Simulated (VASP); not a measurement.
# Bands of RbCl along high-symmetry lines, by element

RbCl, cubic, space group Fm3̄m (No. 225), a = 6.579 Å. Calculated in VASP with the HSE06 functional (a plane-wave cutoff of 350 eV and 4 × 4 × 4 k-points). The size of the dots shows how much of each state lies on each element, as shares of the weight projected on atoms.

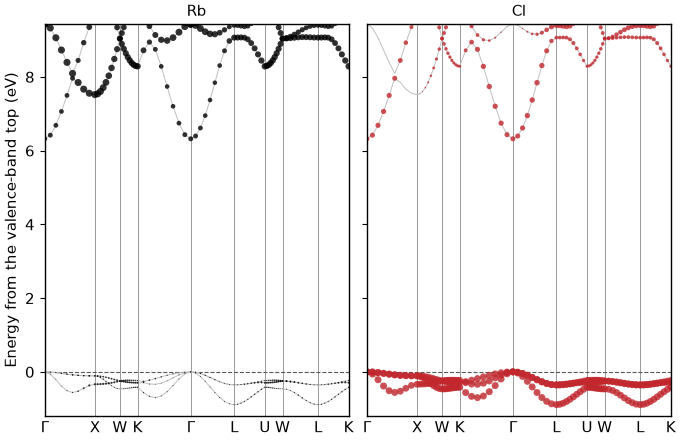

At the valence-band top, at Γ, 98 % of the weight lies on Cl and 2 % on Rb. At the conduction-band bottom, at Γ, 51 % of the weight lies on Cl and 49 % on Rb. Both band edges lie at Γ on this path. The gap is 6.32 eV and direct on this path, to within 0.01 eV.

The run (VASP, SCF and bands, HSE06, RbCl, 2 atoms, k-mesh 4×4×4, cutoff 350 eV) took 1.7 min on 4 MPI ranks of Intel Xeon 6975P-C (Granite Rapids), shared host.
